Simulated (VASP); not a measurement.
# MgF₂: density of states

MgF₂ (space group P4₂/mnm, No. 136), with a = 4.605 Å and c = 3.034 Å. Computed with r²SCAN in VASP (a plane-wave cutoff of 520 eV and 10 × 10 × 15 k-points). The cell was relaxed with r²SCAN. Zero is the top of the valence band.

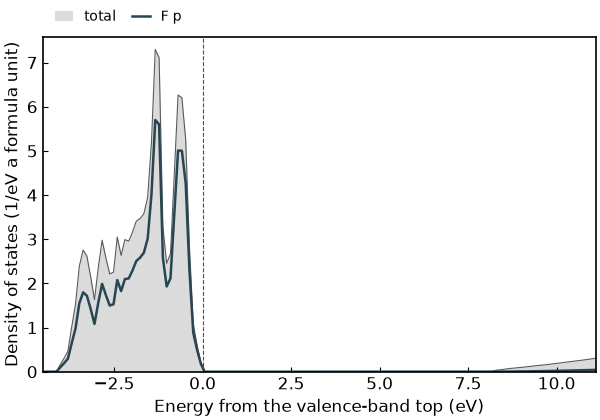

A gap of 8.11 eV parts the filled from the empty states on this mesh. From about −4.0 eV up to zero the filled states follow one another without a break and hold 12 electrons a formula unit; taken together they are mostly F p (about 75 %). The run's other 4 electrons a formula unit lie deeper. r²SCAN as a rule gives too small a gap, so the measured one is probably larger. Just above the gap the states are so sparse that the curve seems empty up to about 8.4 eV. Shares are parts of the total, and like the curves by orbital they count only what lies inside spheres round the atoms.

Run time: 3.3 min on 2 MPI ranks of Intel Xeon 6975P-C (Granite Rapids), shared host (VASP, SCF and DOS, r2SCAN, MgF2, 6 atoms, k-mesh 10×10×15, cutoff 520 eV).
